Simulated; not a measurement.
**Field-gradient calculation of FeSi**

- system: FeSi (P2₁3, 8 atoms in the cell)
- method: DFT, PBE, plane-wave PAW, default files, scalar-relativistic, frozen cores, spin-polarised

The structure derives from an entry of the Crystallography Open Database. Figures and captions count atoms from 1; the log counts them from 0 in places.

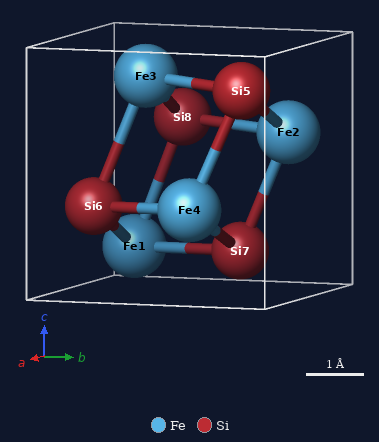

Figure 1. The input geometry (ball-and-stick view of the cell of the calculation, seen slightly off an axis; atoms are numbered from 1 in the order of the input).

**The input**
```yaml
crystal:
  lattice:
    - [4.467, 0.0, 0.0]
    - [0.0, 4.467, 0.0]
    - [0.0, 0.0, 4.467]
  atoms:
    - { symbol: Fe, position: [0.134, 0.134, 0.134], spin: 3.0 }
    - { symbol: Fe, position: [0.366, 0.866, 0.634], spin: 3.0 }
    - { symbol: Fe, position: [0.634, 0.366, 0.866], spin: 3.0 }
    - { symbol: Fe, position: [0.866, 0.634, 0.366], spin: 3.0 }
    - { symbol: Si, position: [0.8445, 0.8445, 0.8445] }
    - { symbol: Si, position: [0.6555, 0.1555, 0.3445] }
    - { symbol: Si, position: [0.3445, 0.6555, 0.1555] }
    - { symbol: Si, position: [0.1555, 0.3445, 0.6555] }
magnetization:
  spin_polarized: true
kpoints:
  mp_grid: { grid: [10, 10, 10] }
scf:
  occupations: { method: fermi_dirac, width: 0.05 }
hamiltonian:
  xc: pbe
  pseudopotentials: { kind: paw, frozen_core: stored }
output:
  forces: true
  stress: true
  populations: true
  efg: { quadrupole_moments_barn: { Fe: 0.16 } }
```

Machine: 4 threads of AMD EPYC (Zen 3), 189 GiB of memory available, shared host.

Run as:
```bash
dft run input.yaml --threads 4 --pin off --max-ram 8192MiB --backend cpu --events-out ev --progress --plain --runs-dir out
```

**The program's output**
```
Engine: dft, x86_64-unknown-linux-gnu
Pseudopotentials: kind: paw
Pseudopotential: Fe, paw, valence charge 16, recommended cutoff 420 eV (normal), Fe.paw
Pseudopotential: Si, paw, valence charge 4, recommended cutoff 420 eV (normal), Si.paw
Functional definition: PBE
  parameter kappa = 0.804
  parameter beta = 0.06672455060314922
  exchange = pbe_x(kappa = kappa, mu = beta*pi^2/3)
  correlation = pbe_c(beta = beta)
Crystal: 8 atoms, lattice volume = 89.135 Å³
Basis set: ecut = 420 eV, 1743 PW (Γ), exchange–correlation on 60×60×60 points (8 copies of the dense FFT grid, shifted against one another)
Bands: 56, of which v1, the nominal top of the filled ones, is band 40 counted from 1 (39 counted from 0)
Symmetry: 12 space group operations
Space group: P213 (ITA 198), of the structure as read, at distance tolerance 4.5e-5 Å
Magnetic group: BNS 198.9 (UNI 1511), of the structure as read, at distance tolerance 4.5e-5 Å
k-points: 76 of 1000 (time reversal used)
Non-local potential: Fe, projectors of the file, l = 0: 3, l = 1: 2, l = 2: 3, l = 3: 1
Non-local potential: Si, projectors of the file, l = 0: 2, l = 1: 2, l = 2: 2
PAW form: soft (Blöchl's): semilocal exchange-correlation on the pseudo side does not see the compensation charge
PAW one-centre angular grid: Fe, 590 points (default); XC on 64 Gauss nodes
PAW one-centre angular grid: Si, 110 points (default); XC on 64 Gauss nodes
Initial density: superposition of atomic densities (chi_scale 0.1, normalization cell)
Starting moments: Σ|m| = 12 μB on 4 of 8 sites
Initial wavefunctions: pseudopotential atomic-orbital guess
Functional: x = pbe(κ = 0.804, μ = 0.2195149727645171), c = pbe(β = 0.06672455060314922)
SCF iter   1: F=—  HF=-20468.658696 eV  |F-HF|=—  |Δ(HF+E_count)|=         —  Δρ=1.85e-1 (↑1.85e-1 ↓9.22e-2)  dr2=7.20e0  dr2_m=1.49e1  M=4.053 μB ∫|m|=5.219 μB  β_m=0.30  ethr=3.10e-3  ⟨swp⟩=6.9  Hψ=33539  notcnv=0  defer=18
Mixer restart at iter 1: flushing history
preconditioner: auto → Kerker (q_TF=auto, 2.680 Å⁻¹)  [metal: Δε(μ)=0.005 eV  Ē_g=8.031 eV  σ=0.050 eV  W_gap=0.02  n_scr=26 (ndim 8)  ℏωp=27.2 eV  f_vac=0.000  D(μ)=5.33/eV (n_scr^D=56)]
spin=Collinear: Kerker preconditioning applied to the charge; magnetization (m = ρ↑ − ρ↓) channel mixes plain (no charge-response kernel on spin).
SCF iter   2: F=—  HF=-20464.927411 eV  |F-HF|=—  |Δ(HF+E_count)|=    3.73e0  Δρ=9.73e-2 (↑9.73e-2 ↓8.99e-2)  dr2=1.01e0  dr2_m=6.92e0  M=4.119 μB ∫|m|=5.289 μB  β_m=0.51  ethr=3.10e-3  ⟨swp⟩=2.3  Hψ=14578  notcnv=0  defer=988
SCF iter   3: F=—  HF=-20468.946549 eV  |F-HF|=—  |Δ(HF+E_count)|=         —  Δρ=4.80e-2 (↑4.80e-2 ↓3.28e-2)  dr2=5.95e-1  dr2_m=1.20e0  M=3.762 μB ∫|m|=4.739 μB  β_m=0.51  ethr=1.26e-3  ⟨swp⟩=3.0  Hψ=16693  notcnv=0  defer=982
Mixer restart at iter 3: flushing history
SCF iter   4: F=—  HF=-20468.933663 eV  |F-HF|=—  |Δ(HF+E_count)|=   1.29e-2  Δρ=3.35e-2 (↑1.20e-2 ↓3.35e-2)  dr2=1.00e0  dr2_m=3.63e-1  M=3.680 μB ∫|m|=4.598 μB  β_m=0.71  ethr=7.44e-4  ⟨swp⟩=2.6  Hψ=15663  notcnv=0  defer=996
SCF iter   5: F=—  HF=-20469.279077 eV  |F-HF|=—  |Δ(HF+E_count)|=   3.45e-1  Δρ=2.63e-2 (↑2.63e-2 ↓1.81e-2)  dr2=1.70e-1  dr2_m=3.62e-1  M=3.111 μB ∫|m|=3.943 μB  β_m=0.49  ethr=7.44e-4  ⟨swp⟩=3.3  Hψ=14932  notcnv=0  defer=996
SCF iter   6: F=—  HF=-20469.181948 eV  |F-HF|=—  |Δ(HF+E_count)|=   9.71e-2  Δρ=2.48e-2 (↑2.48e-2 ↓1.34e-2)  dr2=8.77e-2  dr2_m=2.83e-1  M=2.268 μB ∫|m|=2.959 μB  β_m=0.93  ethr=2.13e-4  ⟨swp⟩=2.5  Hψ=15138  notcnv=0  defer=984
SCF iter   7: F=—  HF=-20469.304498 eV  |F-HF|=—  |Δ(HF+E_count)|=         —  Δρ=4.64e-2 (↑4.64e-2 ↓3.05e-2)  dr2=2.30e-1  dr2_m=1.18e0  M=0.306 μB ∫|m|=0.685 μB  β_m=1.00  ethr=1.10e-4  ⟨swp⟩=2.7  Hψ=14955  notcnv=0  defer=984
Mixer restart at iter 7: flushing history
SCF iter   8: F=—  HF=-20469.292844 eV  |F-HF|=—  |Δ(HF+E_count)|=   1.17e-2  Δρ=1.23e-2 (↑3.78e-3 ↓1.23e-2)  dr2=6.60e-2  dr2_m=2.95e-2  M=0.187 μB ∫|m|=0.357 μB  β_m=0.93  ethr=6.25e-5  ⟨swp⟩=3.0  Hψ=18820  notcnv=0  defer=1007
SCF iter   9: F=—  HF=-20469.326481 eV  |F-HF|=—  |Δ(HF+E_count)|=   3.36e-2  Δρ=1.70e-2 (↑1.70e-2 ↓8.62e-3)  dr2=4.42e-1  dr2_m=1.50e-2  M=0.073 μB ∫|m|=0.160 μB  β_m=0.53  ethr=6.25e-5  ⟨swp⟩=3.0  Hψ=18050  notcnv=0  defer=938  recentre
SCF iter  10: F=—  HF=-20469.245583 eV  |F-HF|=—  |Δ(HF+E_count)|=   8.09e-2  Δρ=6.94e-3 (↑2.68e-3 ↓6.94e-3)  dr2=1.45e-2  dr2_m=1.43e-2  M=0.108 μB ∫|m|=0.214 μB  β_m=0.60  ethr=6.25e-5  ⟨swp⟩=3.0  Hψ=17942  notcnv=0  defer=937
SCF iter  11: F=—  HF=-20469.235637 eV  |F-HF|=—  |Δ(HF+E_count)|=   9.95e-3  Δρ=2.99e-3 (↑1.07e-3 ↓2.99e-3)  dr2=9.01e-3  dr2_m=8.38e-4  M=0.036 μB ∫|m|=0.068 μB  β_m=0.87  ethr=1.81e-5  ⟨swp⟩=2.0  Hψ=14095  notcnv=0  defer=940
SCF iter  12: F=—  HF=-20469.234318 eV  |F-HF|=—  |Δ(HF+E_count)|=   1.32e-3  Δρ=1.02e-3 (↑1.02e-3 ↓1.51e-4)  dr2=5.71e-4  dr2_m=2.54e-4  M=0.016 μB ∫|m|=0.030 μB  β_m=0.93  ethr=1.13e-5  ⟨swp⟩=2.7  Hψ=15072  notcnv=0  defer=940
SCF iter  13: F=—  HF=-20469.234403 eV  |F-HF|=—  |Δ(HF+E_count)|=   8.50e-5  Δρ=2.01e-4 (↑2.01e-4 ↓1.33e-4)  dr2=5.29e-5  dr2_m=1.77e-6  M=0.002 μB ∫|m|=0.004 μB  β_m=0.97  ethr=7.14e-7  ⟨swp⟩=1.5  Hψ=9918  notcnv=0  defer=940
SCF iter  14: F=—  HF=-20469.234409 eV  |F-HF|=—  |Δ(HF+E_count)|=   5.84e-6  Δρ=4.38e-5 (↑2.18e-5 ↓4.38e-5)  dr2=3.81e-6  dr2_m=1.48e-7  M=0.001 μB ∫|m|=0.001 μB  β_m=0.98  ethr=6.62e-8  ⟨swp⟩=2.1  Hψ=11431  notcnv=0  defer=940
SCF iter  15: F=—  HF=-20469.234409 eV  |F-HF|=—  |Δ(HF+E_count)|=   2.57e-7  Δρ=7.44e-6 (↑4.00e-6 ↓7.44e-6)  dr2=5.12e-8  dr2_m=1.05e-8  M=0.000 μB ∫|m|=0.000 μB  β_m=0.99  ethr=4.76e-9  ⟨swp⟩=2.2  Hψ=11295  notcnv=0  defer=940
SCF iter  16: F=—  HF=-20469.234409 eV  |F-HF|=—  |Δ(HF+E_count)|=   1.06e-8  Δρ=2.64e-6 (↑2.64e-6 ↓1.71e-6)  dr2=1.44e-8  dr2_m=3.06e-10  M=0.000 μB ∫|m|=0.000 μB  β_m=0.98  ethr=6.40e-11  ⟨swp⟩=2.2  Hψ=13049  notcnv=0  defer=940
SCF iter  17: F=-20469.234409 eV  HF=-20469.234409 eV  |F-HF|=4.16e-9  |Δ(HF+E_count)|=  7.71e-10  Δρ=1.45e-6 (↑1.45e-6 ↓1.10e-6)  dr2=4.91e-9  dr2_m=3.75e-11  M=0.000 μB ∫|m|=0.000 μB  ethr=1.80e-11  ⟨swp⟩=7.8  Hψ=30791  notcnv=0
SCF 1 converged in 17 iterations: F = -20469.234409 eV  dr2 = 4.91e-9
  greatest PAW one-centre occupation: 1.000 electrons in one spin orbital (limit 2), on the Fe atom at site 3 (counted from 0), in its partial waves of l = 0
Initial density: read from a saved state, or passed on in memory by an earlier SCF of this step, an earlier step, the calling program or the single point that the run made first
Starting moments: Σ|m| = 12 μB on 4 of 8 sites; this step starts from the density that it was given
Initial wavefunctions: those read from a saved state, or passed on in memory by an earlier step or the calling program
iter 1 solved again at ethr=6.14e-12 eV; its pass at ethr=1.25e-6 eV (dr2=4.91e-9 eV) is discarded
SCF iter   1: F=—  HF=-20469.234409 eV  |F-HF|=—  |Δ(HF+E_count)|=         —  Δρ=1.45e-6 (↑1.45e-6 ↓1.09e-6)  dr2=4.91e-9  dr2_m=3.80e-11  M=0.000 μB ∫|m|=0.000 μB  ethr=6.14e-12  ⟨swp⟩=1.0  Hψ=37187  notcnv=0
preconditioner: auto → Resta (q_TF=auto, 2.680 Å⁻¹)  ε∞=12.9  [insulator: Δε(μ)=0.146 eV  Ē_g=7.892 eV  σ=0.050 eV  W_gap=0.62  n_scr=26 (ndim 8)  ℏωp=27.2 eV  f_vac=0.000  D(μ)=4.17/eV (n_scr^D=32)  ε∞_Penn≈12.9]
spin=Collinear: Resta preconditioning applied to the charge; magnetization (m = ρ↑ − ρ↓) channel mixes plain (no charge-response kernel on spin).
SCF iter   2: F=—  HF=-20469.195175 eV  |F-HF|=—  |Δ(HF+E_count)|=   3.92e-2  Δρ=1.83e-2 (↑1.83e-2 ↓1.17e-2)  dr2=2.16e-1  dr2_m=8.51e-2  M=3.050 μB ∫|m|=3.867 μB  ethr=1.25e-6  ⟨swp⟩=1.3  Hψ=42190  notcnv=0
preconditioner: auto → Kerker (q_TF=auto, 2.680 Å⁻¹)  [metal: Δε(μ)=0.003 eV  Ē_g=7.951 eV  σ=0.050 eV  W_gap=0.01  n_scr=26 (ndim 8)  ℏωp=27.2 eV  f_vac=0.000  D(μ)=8.72/eV (n_scr^D=92)]
spin=Collinear: Kerker preconditioning applied to the charge; magnetization (m = ρ↑ − ρ↓) channel mixes plain (no charge-response kernel on spin).
SCF iter   3: F=—  HF=-20469.168500 eV  |F-HF|=—  |Δ(HF+E_count)|=   2.67e-2  Δρ=4.28e-3 (↑2.69e-3 ↓4.28e-3)  dr2=7.96e-3  dr2_m=7.32e-3  M=2.298 μB ∫|m|=2.909 μB  ethr=1.91e-6  ⟨swp⟩=1.0  Hψ=29530  notcnv=0
SCF iter   4: F=—  HF=-20469.233532 eV  |F-HF|=—  |Δ(HF+E_count)|=   6.50e-2  Δρ=1.15e-3 (↑1.15e-3 ↓1.02e-3)  dr2=1.07e-4  dr2_m=8.94e-4  M=0.099 μB ∫|m|=0.161 μB  ethr=1.25e-6  ⟨swp⟩=1.0  Hψ=20023  notcnv=0
SCF iter   5: F=—  HF=-20469.234412 eV  |F-HF|=—  |Δ(HF+E_count)|=   8.80e-4  Δρ=1.21e-4 (↑1.21e-4 ↓8.16e-5)  dr2=2.34e-5  dr2_m=8.11e-7  M=0.003 μB ∫|m|=0.005 μB  ethr=1.25e-6  ⟨swp⟩=1.0  Hψ=21169  notcnv=0
an SCF towards Hund's moment on open shells that bore less, with the run's symmetry operations kept, reached no lower state that the run goes on to. This is no proof of a minimum
WARN: the starting moments were not kept: the SCF closed with an absolute magnetisation of 3.3e-5 μB, where they sum to 12 μB in size (4 sites). That is at most 0.1 of that sum. Measured as dr2_m measures the in/out step, that magnetisation stands 3.5e-10 eV from none, at or under the dr2_threshold of 1.0e-7 eV: it is no larger than a step whose dr2_m would equal this threshold. The system may hold no moment; this SCF shows only that its start led to no more than that. To try another start: raise the starting moments (crystal.atoms[].spin, magnetization.per_species, magnetization.initial_magnetization, or on a non-collinear deck that types none of these the spinor_matrix: blocks that start its atoms; where the total moment is fixed, keep their sum and leave initial_magnetization as it is; typed ones take the place of any that the run laid by itself, positive ones on a crystal's lanthanoids without a Hubbard term where scf.initial_density.shell_occupations: [] is typed) or, if the notice of its spin-set hold's release reads "site moments contracting" or "site moments show no strong build", lengthen the hold (scf.mixing.spin_hold: { on: { confirm: 4 } }). Each may lead to a state that holds a moment. A second SCF, from the converged charge density, with the starting moments and any scf.initial_density.shell_occupations laid on it anew, would have followed, and was not run: the deck does not ask for one (magnetization.retry_lost_moments is false, the default). To let it run, set magnetization.retry_lost_moments: true and run the deck again, where that key's refused combinations let it; where memory then withholds it, that run's warning says so.
SCF converged after 17 iterations
Magnetization: 0.0000 μB (40.0000 up, 40.0000 down)
Absolute magnetization: 0.0000 μB (∫|ρ↑−ρ↓|, with the PAW one-centre terms)
Spin contamination: 0.0000 ħ² per cell (⟨S²⟩ above its minimum at these occupations)
Per-site moments (μB) at R_I (Å): [(6.484013080149354e-6, 0.9239513423952261), (6.484013080217859e-6, 0.9239513423952261), (6.484013080417912e-6, 0.9239513423952261), (6.484013080175875e-6, 0.9239513423952261), (-5.942486372381699e-7, 0.9239513423952261), (-5.942486368217013e-7, 0.9239513423952261), (-5.94248636687528e-7, 0.9239513423952261), (-5.942486366729847e-7, 0.9239513423952261)]
Free energy (F): -20469.234409 eV
Harris-Foulkes:  -20469.234409 eV  (|F-HF|=4.16e-9)
Internal energy: -20469.194726 eV  (E = F + TS)
E sigma→0 (E₀):  -20469.214568 eV
Entropy (-TS):   -0.039683 eV (-4.960 meV/atom)
Fermi energy:    16.512803 eV
--- Per-component energies (eV) ---
  E_band       = -816.693779
  E_kinetic    = 1607.926380
  E_local      = -10568.280057  (includes V_loc(G=0)·N_el)
  E_nonlocal   = 952.880580
  E_hartree    = 4599.540813
  E_xc         = -708.255971
  E_vxc        = -815.941725  (∫ρ·V_xc dr)
  E_paw        = -7507.516889  (= ΣΔE_a)
  E_vpaw       = -1192.373429  (= ΣTr[D̂ρ^β])
  E_aug_tail   = 0.003417  (compensation charges beyond the density's cutoff)
  E_ewald      = -8845.492998
  E_smearing   = -0.039683  (= −TS)
  E_closure    = 0.000000  (closes the sum)
  Σ components = -20469.234409   (vs F -20469.234409, Δ=0.00e0)
--- Forces (eV/Å), atoms counted from 1 ---
  atom   1  Fe     0.13332776     0.13332776     0.13332776
  atom   2  Fe    -0.13332776    -0.13332776     0.13332776
  atom   3  Fe     0.13332776    -0.13332776    -0.13332776
  atom   4  Fe    -0.13332776     0.13332776    -0.13332776
  atom   5  Si    -0.29862219    -0.29862219    -0.29862219
  atom   6  Si     0.29862219     0.29862219    -0.29862219
  atom   7  Si    -0.29862219     0.29862219     0.29862219
  atom   8  Si     0.29862219    -0.29862219     0.29862219
  max |Σ_I F_I| component: 5.55e-17 eV/Å
--- Stress (GPa, compression-positive) ---
       -2.571132       0.000000      -0.000000
        0.000000      -2.571132      -0.000000
       -0.000000      -0.000000      -2.571132
  P = ⅓ Tr σ = -2.5711 GPa (-25.711 kbar)
--- PAW observables at the nuclei: V_zz in 10²¹ V/m², potentials from the cell's mean, atoms counted from 1 ---
  atom   1  Fe V_zz =    +4.620372   η = 0.0000   by run symmetry: allowed   C_q = +17.8752 MHz
            electrostatic potential = -3211.825449 V   contact ρ = 100572.185061 e/Å³   contact ρ_s (e/Å³): all electrons -0.000008, valence +0.000008
  atom   2  Fe V_zz =    +4.620372   η = 0.0000   by run symmetry: allowed   C_q = +17.8752 MHz
            electrostatic potential = -3211.825449 V   contact ρ = 100572.185061 e/Å³   contact ρ_s (e/Å³): all electrons -0.000008, valence +0.000008
  atom   3  Fe V_zz =    +4.620372   η = 0.0000   by run symmetry: allowed   C_q = +17.8752 MHz
            electrostatic potential = -3211.825449 V   contact ρ = 100572.185061 e/Å³   contact ρ_s (e/Å³): all electrons -0.000008, valence +0.000008
  atom   4  Fe V_zz =    +4.620372   η = 0.0000   by run symmetry: allowed   C_q = +17.8752 MHz
            electrostatic potential = -3211.825449 V   contact ρ = 100572.185061 e/Å³   contact ρ_s (e/Å³): all electrons -0.000008, valence +0.000008
  atom   5  Si V_zz =    -3.425971   η = 0.0000   by run symmetry: allowed
            electrostatic potential = -1367.999624 V   contact ρ = 12809.832992 e/Å³   contact ρ_s (e/Å³): all electrons -0.000008, valence -0.000008
  atom   6  Si V_zz =    -3.425971   η = 0.0000   by run symmetry: allowed
            electrostatic potential = -1367.999624 V   contact ρ = 12809.832992 e/Å³   contact ρ_s (e/Å³): all electrons -0.000008, valence -0.000008
  atom   7  Si V_zz =    -3.425971   η = 0.0000   by run symmetry: allowed
            electrostatic potential = -1367.999624 V   contact ρ = 12809.832992 e/Å³   contact ρ_s (e/Å³): all electrons -0.000008, valence -0.000008
  atom   8  Si V_zz =    -3.425971   η = 0.0000   by run symmetry: allowed
            electrostatic potential = -1367.999624 V   contact ρ = 12809.832992 e/Å³   contact ρ_s (e/Å³): all electrons -0.000008, valence -0.000008
--- Band table (eV; the first three rows and the last of 152) ---
  k-point 0 ↑: bands = ["-70.2277", "-70.2094", "-70.2094", "-70.2094", "-36.5457", "-36.5457", "-36.5457", "-36.4861", "-36.2519", "-36.2519", "-36.2519", "-36.1968", "-36.1968", "-36.1769", "-36.1769", "-36.1769", "3.2243", "8.5583", "8.5583", "8.5583", "11.4110", "11.4110", "11.4110", "12.9464", "12.9464", "12.9464", "13.4488", "13.6742", "13.6742", "14.0285", "14.0285", "14.0285", "14.5607", "14.5607", "14.5607", "16.1660", "16.1660", "16.1660", "16.4093", "16.4093", "17.0688", "17.0688", "17.0688", "19.3802", "19.3802", "19.3802", "20.0036", "20.0036", "20.6316", "20.6316", "20.6316", "22.0601", "23.1785", "23.1785", "23.1785", "24.8934"]
  k-point 1 ↑: bands = ["-70.2274", "-70.2111", "-70.2093", "-70.2082", "-36.5500", "-36.5461", "-36.5399", "-36.4871", "-36.2591", "-36.2534", "-36.2433", "-36.1966", "-36.1954", "-36.1790", "-36.1780", "-36.1753", "3.2982", "7.9641", "8.6024", "9.0257", "11.0239", "11.4575", "11.8752", "12.4443", "12.7687", "13.4293", "13.4448", "13.6723", "13.7598", "14.0106", "14.0639", "14.0664", "14.4247", "14.5425", "14.7315", "16.0665", "16.0692", "16.3087", "16.3859", "16.4062", "16.9030", "17.0405", "17.2818", "19.0522", "19.2019", "19.5167", "19.7054", "20.1453", "20.7263", "20.8010", "20.8127", "22.3049", "22.5463", "23.4418", "23.9709", "24.4986"]
  k-point 2 ↑: bands = ["-70.2264", "-70.2131", "-70.2090", "-70.2075", "-36.5529", "-36.5474", "-36.5330", "-36.4902", "-36.2645", "-36.2570", "-36.2337", "-36.1960", "-36.1917", "-36.1814", "-36.1811", "-36.1745", "3.5185", "7.2450", "8.7331", "9.4142", "10.7638", "11.5734", "11.9558", "12.3855", "12.4246", "13.2735", "13.7134", "13.8078", "13.9279", "14.0047", "14.1027", "14.1383", "14.4268", "14.4858", "14.8548", "15.8287", "16.0097", "16.3222", "16.3979", "16.4214", "16.7679", "16.9593", "17.6068", "18.7819", "18.8947", "19.2765", "19.4249", "20.3828", "20.9236", "20.9933", "21.2970", "22.3781", "22.7415", "23.5927", "23.7561", "23.8981"]
  k-point 75 ↓: bands = ["-70.2140", "-70.2140", "-70.2140", "-70.2140", "-36.5323", "-36.5323", "-36.5323", "-36.5323", "-36.2461", "-36.2461", "-36.2461", "-36.2461", "-36.1730", "-36.1730", "-36.1730", "-36.1730", "7.3275", "7.3275", "7.3275", "7.3275", "9.9834", "9.9834", "9.9834", "9.9834", "13.7712", "13.7712", "13.7712", "13.7712", "13.9485", "13.9485", "13.9485", "13.9485", "15.7217", "15.7217", "15.7217", "15.7217", "15.7507", "15.7507", "15.7507", "15.7507", "16.9205", "16.9205", "16.9205", "16.9205", "21.9436", "21.9436", "21.9436", "21.9436", "22.4801", "22.4801", "22.4801", "22.4801", "24.5046", "24.5046", "24.5046", "24.5046"]
--- Löwdin populations: 8 sites ---
  site symbol       q [e]    m [muB]
     0     Fe     15.7389     0.0000
     1     Fe     15.7389     0.0000
     2     Fe     15.7389     0.0000
     3     Fe     15.7389     0.0000
     4     Si      4.0055    -0.0000
     5     Si      4.0055    -0.0000
     6     Si      4.0055    -0.0000
     7     Si      4.0055    -0.0000
  spilling = 0.012778 (of n_electrons = 80.000000)
```

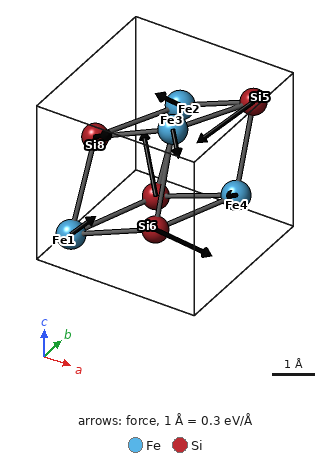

Figure 2. Forces on the atoms as black arrows (ball-and-stick view of the cell of the calculation, seen at an oblique angle; atoms are numbered from 1 in the order of the input). The largest act on all 4 Si atoms (0.52 eV/Å); all 4 Fe atoms (0.23 eV/Å). The geometry is not a stationary point of this energy.

**Summary**

```csv
quantity,value
outcome,converged
space group (tolerance 0.01 Å),P2₁3 (198)
electrons treated,80
free energy,−20469.2344 eV
Fermi energy,16.513 eV
net moment of the cell,0.00 μB
integrated absolute moment,0.00 μB
pressure,−2.57 GPa
field gradient V_zz (10²¹ V/m²),"Fe 4.62, Fe 4.62, Fe 4.62, Fe 4.62, Si −3.43, Si −3.43, Si −3.43, Si −3.43"
"largest force (length of the vector), held atoms and coordinates included",0.517 eV/Å
wall time,5.2 min (CPU time 17 min)
peak memory,2.1 GiB
```

**Notes**

Warnings of the run: some starting moments were not kept.
